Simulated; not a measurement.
# V3Ge: candidate structures

Which of 2 starting structures gives the lowest energy for V3Ge? Each is relaxed alike.

Computed with an electronic-structure code (DFT PBE, scalar-relativistic, plane waves, PAW, unless a step's input says otherwise).

### Step 1. The system as given

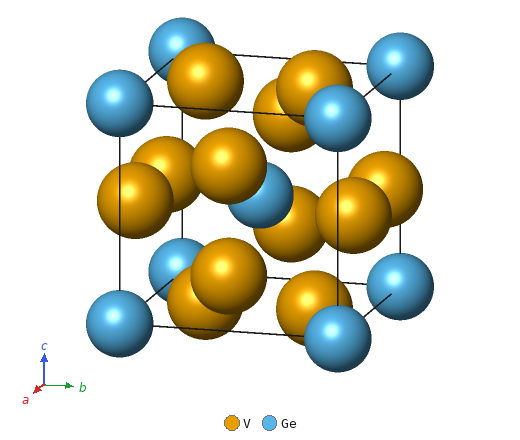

The starting structure, seen slightly off an axis (vanadium amber, germanium blue). Atoms on the faces are drawn again on the opposite ones.

As a file:

```
CELL_PARAMETERS angstrom
4.77500 0.00000 0.00000
0.00000 4.77500 0.00000
0.00000 0.00000 4.77500
ATOMIC_POSITIONS crystal
V 0.25000 0.00000 0.50000
V 0.50000 0.75000 0.00000
V 0.75000 0.00000 0.50000
V 0.50000 0.25000 0.00000
V 0.00000 0.50000 0.75000
V 0.00000 0.50000 0.25000
Ge 0.00000 0.00000 0.00000
Ge 0.50000 0.50000 0.50000
```

This is candidate A: structure reported for this formula (Pm-3n, No. 223).

### Step 2. A first look at the start (candidate A)

input.yaml

```yaml
crystal:
  lattice:
    - [4.775, 0.0, 0.0]
    - [0.0, 4.775, 0.0]
    - [0.0, 0.0, 4.775]
  atoms:
    - { symbol: V, position: [0.25, 0.0, 0.5], spin: 2.0 }
    - { symbol: V, position: [0.5, 0.75, 0.0], spin: 2.0 }
    - { symbol: V, position: [0.75, 0.0, 0.5], spin: 2.0 }
    - { symbol: V, position: [0.5, 0.25, 0.0], spin: 2.0 }
    - { symbol: V, position: [0.0, 0.5, 0.75], spin: 2.0 }
    - { symbol: V, position: [0.0, 0.5, 0.25], spin: 2.0 }
    - { symbol: Ge, position: [0.0, 0.0, 0.0] }
    - { symbol: Ge, position: [0.5, 0.5, 0.5] }
basis:
  ecutwfc: 420
kpoints:
  mp_grid: { grid: [4, 4, 4] }
hamiltonian:
  xc: pbe
scf:
  occupations: { method: gaussian, width: 0.1 }
  lower_state_search: "off"
output:
  forces: true
  stress: true
  eigenvalues: true
  populations: true
magnetization:
  spin_polarized: true
```

Started as:

```bash
> dft run input.yaml --threads 1 --pin off --max-ram 2560MiB --backend cpu --events-out ev --progress --plain --runs-dir out
```

Output (excerpt; [...] marks lines left out):

```text
[...]
SCF converged after 20 iterations
Magnetization: 0.0000 μB (53.0000 up, 53.0000 down)
Absolute magnetization: 0.0000 μB (∫|ρ↑−ρ↓|, with the PAW one-centre terms)
Spin contamination: 0.0000 ħ² per cell (⟨S²⟩ above its minimum at these occupations)
[...]
Free energy (F): -26067.151462 eV
[...]
E sigma→0 (E₀):  -26067.116546 eV
Entropy (-TS):   -0.069833 eV (-8.729 meV/atom)
Fermi energy:    16.344888 eV
[...]
--- Forces (eV/Å), atoms counted from 1 ---
  atom   1  V     -0.00000000    -0.00000000     0.00000000
  atom   2  V      0.00000000    -0.00000000    -0.00000000
  atom   3  V      0.00000000     0.00000000     0.00000000
[...]
  atom   7  Ge     0.00000000     0.00000000     0.00000000
  atom   8  Ge     0.00000000    -0.00000000     0.00000000
[...]
--- Stress (GPa, compression-positive) ---
       -1.470411      -0.000000       0.000000
        0.000000      -1.470411       0.000000
        0.000000       0.000000      -1.470411
  P = ⅓ Tr σ = -1.4704 GPa (-14.704 kbar)
--- Band table (eV; the first three rows and the last of 20) ---
[...]
--- Löwdin populations: 8 sites ---
  site symbol       q [e]    m [muB]
     0      V     12.6357     0.0000
     1      V     12.6357     0.0000
     2      V     12.6357     0.0000
     3      V     12.6357     0.0000
     4      V     12.6357     0.0000
     5      V     12.6357     0.0000
     6     Ge     14.7016    -0.0000
     7     Ge     14.7016    -0.0000
  spilling = 0.007383 (of n_electrons = 106.000000)
```

Run time: 10 s. Hardware: 1 thread of Intel Xeon 6975P-C (Granite Rapids), shared host; peak memory 0.49 GiB.

Site by site:

| atom | Löwdin electrons |
| --- | --- |
| V1 | 12.64 |
| V2 | 12.64 |
| V3 | 12.64 |
| V4 | 12.64 |
| V5 | 12.64 |
| V6 | 12.64 |
| Ge7 | 14.70 |
| Ge8 | 14.70 |

The Löwdin counts miss 0.78 of the 106 electrons, which the atomic orbitals do not span, so they are no charges.

Read-out: pressure -1.5 GPa, largest force 0.00 eV/Å, gap on this mesh none (metal). The gap decides the next run's mesh: 8×8×8 points.

### Step 3. Relaxing cell and atoms (candidate A)

input.yaml

```yaml
crystal:
  lattice:
    - [4.775, 0.0, 0.0]
    - [0.0, 4.775, 0.0]
    - [0.0, 0.0, 4.775]
  atoms:
    - { symbol: V, position: [0.25, 0.0, 0.5] }
    - { symbol: V, position: [0.5, 0.75, 0.0] }
    - { symbol: V, position: [0.75, 0.0, 0.5] }
    - { symbol: V, position: [0.5, 0.25, 0.0] }
    - { symbol: V, position: [0.0, 0.5, 0.75] }
    - { symbol: V, position: [0.0, 0.5, 0.25] }
    - { symbol: Ge, position: [0.0, 0.0, 0.0] }
    - { symbol: Ge, position: [0.5, 0.5, 0.5] }
basis:
  ecutwfc: 420
kpoints:
  mp_grid: { grid: [8, 8, 8] }
hamiltonian:
  xc: pbe
scf:
  occupations: { method: gaussian, width: 0.1 }
output:
  forces: true
  stress: true
  eigenvalues: true
relax:
  adjacent_minimum: "off"
  f_tol: 0.01
  max_steps: 80
  cell: { stress_tol: 0.05 }
```

Started as:

```bash
> dft run input.yaml --threads 1 --pin off --max-ram 2560MiB --backend cpu --events-out ev --progress --plain --runs-dir out
```

Output:

```text
Warning: RAYON_NUM_THREADS=1 ignored (pool sized by the plan → 1); use --threads N
Engine: dft, x86_64-unknown-linux-gnu
Pseudopotentials: kind: paw
Pseudopotential: V, paw, valence charge 13, recommended cutoff 420 eV (normal), V.paw
Pseudopotential: Ge, paw, valence charge 14, recommended cutoff 420 eV (normal), Ge.paw
Functional definition: PBE
  parameter kappa = 0.804
  parameter beta = 0.06672455060314922
  exchange = pbe_x(kappa = kappa, mu = beta*pi^2/3)
  correlation = pbe_c(beta = beta)
Crystal: 8 atoms, lattice volume = 108.873 Å³
Basis set: ecut = 420 eV, 2103 PW (Γ), exchange–correlation on 64×64×64 points (8 copies of the dense FFT grid, shifted against one another)
Bands: 64, of which v1, the nominal top of the filled ones, is band 53 counted from 1 (52 counted from 0)
Symmetry: 48 space group operations
Space group: Pm-3n (ITA 223), of the structure as read, at distance tolerance 4.8e-5 Å
k-points: 35 of 512
Non-local potential: V, projectors of the file, l = 0: 3, l = 1: 2, l = 2: 3, l = 3: 1
Non-local potential: Ge, projectors of the file, l = 0: 2, l = 1: 2, l = 2: 3, l = 3: 1
PAW form: soft (Blöchl's): semilocal exchange-correlation on the pseudo side does not see the compensation charge
PAW one-centre angular grid: V, 590 points (default); XC on 64 Gauss nodes
PAW one-centre angular grid: Ge, 590 points (default); XC on 64 Gauss nodes
Initial density: superposition of atomic densities (neutral atoms: chi_scale 0, normalization atom), corrected by the library's trained network
Initial wavefunctions: pseudopotential atomic-orbital guess
Functional: x = pbe(κ = 0.804, μ = 0.2195149727645171), c = pbe(β = 0.06672455060314922)
SCF iter   1: F=—  HF=-26067.149060 eV  |F-HF|=—  |Δ(HF+E_count)|=         —  Δρ=5.32e-3  dr2=1.85e-2  ethr=1.77e-3  ⟨swp⟩=4.8  Hψ=7155  notcnv=0
preconditioner: auto → Kerker (q_TF=auto, 2.716 Å⁻¹)  [metal: Δε(μ)=0.002 eV  Ē_g=11.562 eV  σ=0.100 eV  W_gap=0.01  n_scr=32 (ndim 8)  ℏωp=27.1 eV  f_vac=0.000  D(μ)=14.22/eV (n_scr^D=202)]
SCF iter   2: F=—  HF=-26067.144086 eV  |F-HF|=—  |Δ(HF+E_count)|=   4.97e-3  Δρ=2.18e-3  dr2=4.13e-3  ethr=1.74e-5  ⟨swp⟩=1.7  Hψ=2777  notcnv=0
SCF iter   3: F=—  HF=-26067.143006 eV  |F-HF|=—  |Δ(HF+E_count)|=   1.08e-3  Δρ=5.10e-4  dr2=2.12e-4  ethr=3.89e-6  ⟨swp⟩=2.0  Hψ=2644  notcnv=0
SCF iter   4: F=—  HF=-26067.142971 eV  |F-HF|=—  |Δ(HF+E_count)|=   3.56e-5  Δρ=1.66e-4  dr2=2.53e-5  ethr=2.00e-7  ⟨swp⟩=2.0  Hψ=3746  notcnv=0
SCF iter   5: F=—  HF=-26067.143725 eV  |F-HF|=—  |Δ(HF+E_count)|=   7.54e-4  Δρ=4.94e-5  dr2=1.97e-6  ethr=2.38e-8  ⟨swp⟩=3.0  Hψ=4052  notcnv=0
SCF iter   6: F=-26067.143724 eV  HF=-26067.143724 eV  |F-HF|=8.31e-8  |Δ(HF+E_count)|=   2.34e-7  Δρ=9.43e-6  dr2=8.25e-8  ethr=9.43e-11  ⟨swp⟩=6.1  Hψ=8472  notcnv=0
SCF 1 converged in 6 iterations: F = -26067.143724 eV  dr2 = 8.25e-8
relax step   1: F+E_penalty+E_count = -26067.14372426 eV  Δ(F+E_penalty+E_count) = +0.000e0 eV  max|allowed force component| = 1.576e-17 eV/Å  Δτ_max = 0.0000 Å  P = -1.403 GPa  Ω = 108.873 Å³  (6 SCF iters, dr2 threshold 1.00e-7 eV, accepted)
Crystal: 8 atoms, lattice volume = 107.905 Å³
Initial density: handed on by an earlier stage of this run
Initial wavefunctions: those handed on with the density
iter 1 solved again at ethr=2.15e-7 eV; its pass at ethr=3.10e-3 eV (dr2=2.28e-4 eV) is discarded
SCF iter   1: F=—  HF=-26067.147189 eV  |F-HF|=—  |Δ(HF+E_count)|=         —  Δρ=4.72e-4  dr2=3.00e-4  ethr=2.15e-7  ⟨swp⟩=2.0  Hψ=9924  notcnv=0
preconditioner: auto → Kerker (q_TF=auto, 2.720 Å⁻¹)  [metal: Δε(μ)=0.002 eV  Ē_g=11.565 eV  σ=0.100 eV  W_gap=0.01  n_scr=32 (ndim 8)  ℏωp=27.2 eV  f_vac=0.000  D(μ)=14.61/eV (n_scr^D=250)]
SCF iter   2: F=—  HF=-26067.147894 eV  |F-HF|=—  |Δ(HF+E_count)|=   7.05e-4  Δρ=2.73e-4  dr2=1.15e-4  ethr=2.15e-7  ⟨swp⟩=2.0  Hψ=3210  notcnv=0
SCF iter   3: F=—  HF=-26067.147870 eV  |F-HF|=—  |Δ(HF+E_count)|=   2.45e-5  Δρ=8.61e-5  dr2=1.23e-5  ethr=1.08e-7  ⟨swp⟩=2.0  Hψ=3238  notcnv=0
iter 4 did not close the SCF: its close was put off for the readings that it lacked (scf_convergence_deferred on its scf_iter line)
SCF iter   4: F=-26067.147863 eV  HF=-26067.147863 eV  |F-HF|=4.82e-8  |Δ(HF+E_count)|=   6.37e-6  Δρ=1.54e-5  dr2=9.61e-8  ethr=1.16e-8  ⟨swp⟩=2.0  Hψ=3265  notcnv=0
iter 5 did not close the SCF: its close was put off for the readings that it lacked (scf_convergence_deferred on its scf_iter line)
SCF iter   5: F=-26067.147863 eV  HF=-26067.147863 eV  |F-HF|=6.33e-9  |Δ(HF+E_count)|=   2.02e-7  Δρ=6.39e-6  dr2=4.63e-8  ethr=9.07e-11  ⟨swp⟩=2.0  Hψ=4139  notcnv=0
SCF iter   6: F=-26067.147864 eV  HF=-26067.147864 eV  |F-HF|=9.51e-9  |Δ(HF+E_count)|=   3.61e-8  Δρ=4.47e-6  dr2=1.48e-8  ethr=4.37e-11  ⟨swp⟩=1.1  Hψ=6510  notcnv=0
SCF 2 converged in 6 iterations: F = -26067.147864 eV  dr2 = 1.48e-8
relax step   2: F+E_penalty+E_count = -26067.14786352 eV  Δ(F+E_penalty+E_count) = -4.139e-3 eV  max|allowed force component| = 1.908e-17 eV/Å  Δτ_max = 0.0000 Å  P = +0.214 GPa  Ω = 107.905 Å³  energy of the carried Pulay correction = +5.093e-4 eV  (6 SCF iters, dr2 threshold 8.00e-7 eV, accepted)
Crystal: 8 atoms, lattice volume = 108.032 Å³
iter 1 solved again at ethr=3.51e-9 eV; its pass at ethr=3.10e-3 eV (dr2=3.72e-6 eV) is discarded
SCF iter   1: F=—  HF=-26067.147127 eV  |F-HF|=—  |Δ(HF+E_count)|=         —  Δρ=5.96e-5  dr2=4.77e-6  ethr=3.51e-9  ⟨swp⟩=2.0  Hψ=9651  notcnv=0
preconditioner: auto → Kerker (q_TF=auto, 2.720 Å⁻¹)  [metal: Δε(μ)=0.001 eV  Ē_g=11.572 eV  σ=0.100 eV  W_gap=0.01  n_scr=32 (ndim 8)  ℏωp=27.2 eV  f_vac=0.000  D(μ)=14.63/eV (n_scr^D=250)]
SCF iter   2: F=—  HF=-26067.147881 eV  |F-HF|=—  |Δ(HF+E_count)|=   7.54e-4  Δρ=3.55e-5  dr2=1.89e-6  ethr=3.51e-9  ⟨swp⟩=2.5  Hψ=3674  notcnv=0
SCF iter   3: F=—  HF=-26067.147880 eV  |F-HF|=—  |Δ(HF+E_count)|=   3.86e-7  Δρ=9.48e-6  dr2=1.49e-7  ethr=1.78e-9  ⟨swp⟩=2.0  Hψ=3258  notcnv=0
iter 4 did not close the SCF: its close was put off for the readings that it lacked (scf_convergence_deferred on its scf_iter line)
SCF iter   4: F=-26067.147880 eV  HF=-26067.147880 eV  |F-HF|=1.38e-9  |Δ(HF+E_count)|=   8.17e-8  Δρ=2.06e-6  dr2=2.08e-9  ethr=1.41e-10  ⟨swp⟩=2.0  Hψ=3244  notcnv=0
iter 5 did not close the SCF: its close was put off for the readings that it lacked (scf_convergence_deferred on its scf_iter line)
SCF iter   5: F=-26067.147880 eV  HF=-26067.147880 eV  |F-HF|=2.07e-10  |Δ(HF+E_count)|=   4.22e-9  Δρ=8.37e-7  dr2=7.90e-10  ethr=1.96e-12  ⟨swp⟩=2.0  Hψ=4139  notcnv=0
SCF iter   6: F=-26067.147880 eV  HF=-26067.147880 eV  |F-HF|=1.46e-10  |Δ(HF+E_count)|=  4.73e-10  Δρ=5.36e-7  dr2=2.17e-10  ethr=1.00e-12  ⟨swp⟩=1.0  Hψ=5644  notcnv=0
SCF 3 converged in 6 iterations: F = -26067.147880 eV  dr2 = 2.17e-10
relax step   3: F+E_penalty+E_count = -26067.14788018 eV  Δ(F+E_penalty+E_count) = -1.666e-5 eV  max|allowed force component| = 2.631e-17 eV/Å  Δτ_max = 0.0000 Å  P = -0.003 GPa  Ω = 108.032 Å³  energy of the carried Pulay correction = +4.422e-4 eV  (6 SCF iters, dr2 threshold 1.14e-7 eV, accepted)
Initial wavefunctions: pseudopotential atomic-orbital guess (no wavefunctions were taken with the density)
iter 1 solved again at ethr=1.62e-7 eV; its pass at ethr=3.10e-3 eV (dr2=1.72e-4 eV) is discarded
SCF iter   1: F=—  HF=-26067.146685 eV  |F-HF|=—  |Δ(HF+E_count)|=         —  Δρ=1.48e-5  dr2=2.96e-8  ethr=1.62e-7  ⟨swp⟩=3.0  Hψ=12140  notcnv=0
eigensolver tolerance schedule: the retry pair's looser diagonalisation over-reported the residual by 5814.96 of it (diagonalisation noise at 0.44 of the residual, at the tolerance the schedule requests for it); recorded, not acted on — ethr = c·dr2/N_el stays at c = 1.0e-1
preconditioner: auto → Kerker (q_TF=auto, 2.720 Å⁻¹)  [metal: Δε(μ)=0.001 eV  Ē_g=11.571 eV  σ=0.100 eV  W_gap=0.01  n_scr=32 (ndim 8)  ℏωp=27.2 eV  f_vac=0.000  D(μ)=14.63/eV (n_scr^D=250)]
SCF iter   2: F=—  HF=-26067.147435 eV  |F-HF|=—  |Δ(HF+E_count)|=   7.50e-4  Δρ=8.47e-6  dr2=1.81e-8  ethr=2.79e-11  ⟨swp⟩=2.5  Hψ=4180  notcnv=0
SCF iter   3: F=—  HF=-26067.147435 eV  |F-HF|=—  |Δ(HF+E_count)|=   1.80e-8  Δρ=1.84e-6  dr2=1.01e-9  ethr=1.71e-11  ⟨swp⟩=2.5  Hψ=3664  notcnv=0
SCF iter   4: F=—  HF=-26067.147435 eV  |F-HF|=—  |Δ(HF+E_count)|=  2.47e-10  Δρ=4.14e-7  dr2=1.37e-10  ethr=1.00e-12  ⟨swp⟩=2.0  Hψ=3268  notcnv=0
iter 5 did not close the SCF: its close was put off for the readings that it lacked (scf_convergence_deferred on its scf_iter line)
SCF iter   5: F=-26067.147435 eV  HF=-26067.147435 eV  |F-HF|=2.55e-11  |Δ(HF+E_count)|=  5.46e-11  Δρ=1.39e-7  dr2=8.50e-12  ethr=1.00e-12  ⟨swp⟩=2.0  Hψ=2590  notcnv=0
SCF iter   6: F=-26067.147435 eV  HF=-26067.147435 eV  |F-HF|=3.64e-12  |Δ(HF+E_count)|=  3.64e-12  Δρ=5.17e-8  dr2=1.62e-12  ethr=1.00e-12  ⟨swp⟩=2.1  Hψ=5694  notcnv=0
SCF 4 converged in 6 iterations: F = -26067.147435 eV  dr2 = 1.62e-12
relax step   4: F+E_penalty+E_count = -26067.14743498 eV  Δ(F+E_penalty+E_count) = +4.452e-4 eV  max|allowed force component| = 2.718e-17 eV/Å  Δτ_max = 0.0000 Å  P = -0.002 GPa  Ω = 108.032 Å³  stress off target by 1.51e-3 GPa  SCF on the basis re-selected at this cell (its energy is not comparable with the rows above)  (6 SCF iters)
basis re-selected at this cell: Δ(F+E_penalty+E_count) = +4.452e-4 eV, ΔP = +0.001 GPa vs the last step (what re-selecting the basis moved, of the pressure what is left beyond the Pulay correction that the steps carried, after the strain that the cell walked since its last selection, with what the two solves' SCF thresholds leave and, on support functions, any second-order correction that the steps lacked; it is no measure of the basis error at this ecutwfc). This SCF's stress stands 1.51e-3 GPa from its target on what of the cell is left free (relax.cell.stress_tol is 5.00e-2 GPa) and its largest allowed force component is 2.72e-17 eV/Å (relax.f_tol is 1.00e-2 eV/Å): within both
SCF converged after 6 iterations
Free energy (F): -26067.147435 eV
Harris-Foulkes:  -26067.147435 eV  (|F-HF|=3.64e-12)
Internal energy: -26067.074292 eV  (E = F + TS)
E sigma→0 (E₀):  -26067.110863 eV
Entropy (-TS):   -0.073143 eV (-9.143 meV/atom)
Fermi energy:    16.468290 eV
--- Per-component energies (eV) ---
  E_band       = -950.884621
  E_kinetic    = 2250.026485
  E_local      = -9144.021032  (includes V_loc(G=0)·N_el)
  E_nonlocal   = 568.108044
  E_hartree    = 4162.469178
  E_xc         = -938.063796
  E_vxc        = -1127.478056  (∫ρ·V_xc dr)
  E_paw        = -10721.993065  (= ΣΔE_a)
  E_vpaw       = -1822.460900  (= ΣTr[D̂ρ^β])
  E_aug_tail   = 0.002440  (compensation charges beyond the density's cutoff)
  E_ewald      = -12243.602547
  E_smearing   = -0.073143  (= −TS)
  E_closure    = 0.000000  (closes the sum)
  Σ components = -26067.147435   (vs F -26067.147435, Δ=0.00e0)
--- Forces (eV/Å), atoms counted from 1 ---
  atom   1  V      0.00000000     0.00000000    -0.00000000
  atom   2  V      0.00000000    -0.00000000     0.00000000
  atom   3  V     -0.00000000    -0.00000000     0.00000000
  atom   4  V     -0.00000000     0.00000000     0.00000000
  atom   5  V     -0.00000000     0.00000000     0.00000000
  atom   6  V      0.00000000    -0.00000000     0.00000000
  atom   7  Ge     0.00000000    -0.00000000    -0.00000000
  atom   8  Ge     0.00000000     0.00000000    -0.00000000
  max |Σ_I F_I| component: 1.50e-17 eV/Å
--- Stress (GPa, compression-positive) ---
       -0.001508       0.000000       0.000000
        0.000000      -0.001508      -0.000000
        0.000000      -0.000000      -0.001508
  P = ⅓ Tr σ = -0.0015 GPa (-0.015 kbar)
--- Band table (eV; the first three rows and the last of 35) ---
  k-point 0: bands = ["-47.3637", "-47.2981", "-47.2981", "-47.1092", "-47.1092", "-47.1092", "-21.7939", "-21.7939", "-21.6848", "-21.2827", "-21.2827", "-21.2827", "-21.0265", "-21.0265", "-21.0265", "-21.0143", "-21.0143", "-21.0143", "-20.9477", "-20.9477", "-20.9477", "-20.5087", "-20.5087", "-20.5087", "-7.4257", "-7.4257", "-7.4209", "-7.4209", "-7.4108", "-7.4108", "-7.4108", "-7.4067", "-7.4067", "-7.4067", "5.8836", "7.8381", "12.8007", "12.8007", "12.8007", "13.3730", "13.3730", "13.3730", "13.9858", "13.9858", "14.5439", "14.5439", "14.5439", "14.6517", "15.5090", "15.9731", "15.9731", "15.9731", "16.4214", "16.4214", "18.3229", "18.3229", "18.3229", "18.9464", "18.9464", "19.1922", "19.1922", "19.1922", "19.2361", "19.2361"]
  k-point 1: bands = ["-47.3595", "-47.2999", "-47.2927", "-47.1172", "-47.1092", "-47.1092", "-21.7922", "-21.7701", "-21.6679", "-21.2813", "-21.2813", "-21.2708", "-21.0445", "-21.0445", "-21.0238", "-21.0235", "-20.9941", "-20.9941", "-20.9513", "-20.9513", "-20.9507", "-20.5586", "-20.5088", "-20.5088", "-7.4256", "-7.4253", "-7.4211", "-7.4209", "-7.4110", "-7.4110", "-7.4107", "-7.4071", "-7.4071", "-7.4068", "5.9739", "7.7983", "12.6868", "12.8242", "12.8242", "13.0682", "13.4018", "13.4018", "13.9402", "14.2148", "14.5701", "14.5701", "14.6561", "14.7601", "15.5362", "15.9704", "15.9888", "15.9888", "16.4393", "16.4534", "18.2113", "18.2866", "18.2866", "18.8239", "18.8721", "19.1273", "19.1273", "19.2018", "19.2018", "19.2505"]
  k-point 2: bands = ["-47.3491", "-47.3053", "-47.2758", "-47.1398", "-47.1092", "-47.1092", "-21.7874", "-21.7515", "-21.5686", "-21.2781", "-21.2781", "-21.2382", "-21.0607", "-21.0607", "-21.0509", "-21.0150", "-20.9736", "-20.9736", "-20.9593", "-20.9586", "-20.9586", "-20.6993", "-20.5091", "-20.5091", "-7.4253", "-7.4243", "-7.4217", "-7.4209", "-7.4116", "-7.4116", "-7.4103", "-7.4078", "-7.4078", "-7.4073", "6.2306", "7.6648", "12.3391", "12.5622", "12.8621", "12.8621", "13.5034", "13.5034", "14.1421", "14.6517", "14.6517", "14.6672", "14.8161", "14.9490", "15.6117", "15.9549", "15.9752", "15.9752", "16.4392", "16.4657", "17.7948", "18.2177", "18.2177", "18.6472", "18.7282", "18.9471", "18.9585", "18.9585", "18.9735", "19.1632"]
  k-point 34: bands = ["-47.2156", "-47.2156", "-47.2156", "-47.2156", "-47.2156", "-47.2156", "-21.2339", "-21.2339", "-21.1972", "-21.1972", "-21.1972", "-21.1972", "-21.1972", "-21.1972", "-21.0183", "-21.0183", "-21.0183", "-21.0183", "-21.0183", "-21.0183", "-20.9900", "-20.9900", "-20.9900", "-20.9900", "-7.4217", "-7.4217", "-7.4217", "-7.4217", "-7.4129", "-7.4129", "-7.4129", "-7.4129", "-7.4129", "-7.4129", "7.6994", "7.6994", "12.5683", "12.5683", "12.5683", "12.5683", "12.5683", "12.5683", "15.3684", "15.3684", "15.3684", "15.3684", "15.3684", "15.3684", "16.4901", "16.4901", "16.4901", "16.4901", "16.4901", "16.4901", "16.5693", "16.5693", "16.5693", "16.5693", "18.3953", "18.3953", "18.3953", "18.3953", "18.3953", "18.3953"]
--- Relaxed structure (3 steps of the walk, 3 accepted, 1 SCFs on fresh bases) ---
  F+E_penalty+E_count = -26067.14743498 eV   max|allowed force component| = 2.718e-17 eV/Å   (the final SCF, on the basis selected at the relaxed cell)
  cell:  # Å, volume = 108.0318 Å³
    - [4.762670930751675, 2.407412430484045e-34, -3.209883240645393e-35]
    - [2.407412430484045e-34, 4.762670930751675, 0.0]
    - [3.209883240645393e-35, 0.0, 4.762670930751675]
  atoms:
    - { symbol: V, position: [0.25, -2.0875794963294215e-36, 0.5] }
    - { symbol: V, position: [0.5, 0.7499999999999999, 1.3556137295346723e-36] }
    - { symbol: V, position: [0.7499999999999999, 4.3327121621932725e-37, 0.5] }
    - { symbol: V, position: [0.5, 0.25, -3.249534121644854e-37] }
    - { symbol: V, position: [-8.62603603200271e-36, 0.5, 0.7499999999999999] }
    - { symbol: V, position: [-2.54317074489943e-35, 0.5, 0.25] }
    - { symbol: Ge, position: [6.720955623717181e-35, -1.4166655827292121e-35, -3.249534121644857e-37] }
    - { symbol: Ge, position: [0.5, 0.5, 0.5] }
```

It took 32 s on 1 thread of Intel Xeon 6975P-C (Granite Rapids), shared host; peak memory 0.53 GiB.

Step by step:

```csv
step,E - E(step 1) (eV/cell),largest force component (eV/Å),pressure (GPa),volume (Å³)
1,0.0000,0.0000,-1.40,108.87
2,-0.0041,0.0000,0.21,107.90
3,-0.0042,0.0000,0.00,108.03
4,-0.0037,0.0000,0.00,108.03
```

Step 1 is the start. Step 4 repeats the geometry before it on a plane-wave basis chosen anew for that cell, so its energy need not be comparable with the rows above.

|  | before | after | change |
| --- | --- | --- | --- |
| a (Å) | 4.775 | 4.763 | -0.3 % |
| b (Å) | 4.775 | 4.763 | -0.3 % |
| c (Å) | 4.775 | 4.763 | -0.3 % |
| volume (Å³/atom) | 13.61 | 13.50 | -0.8 % |
| shortest distance (Å) | 2.387 | 2.381 | -0.3 % |
| space group (0.01 Å) | Pm-3n | Pm-3n | same |

Forces and stress were held to the start's 48 operations: a distortion of lower symmetry was not tested.

(Part 1 of 2 ends here.)
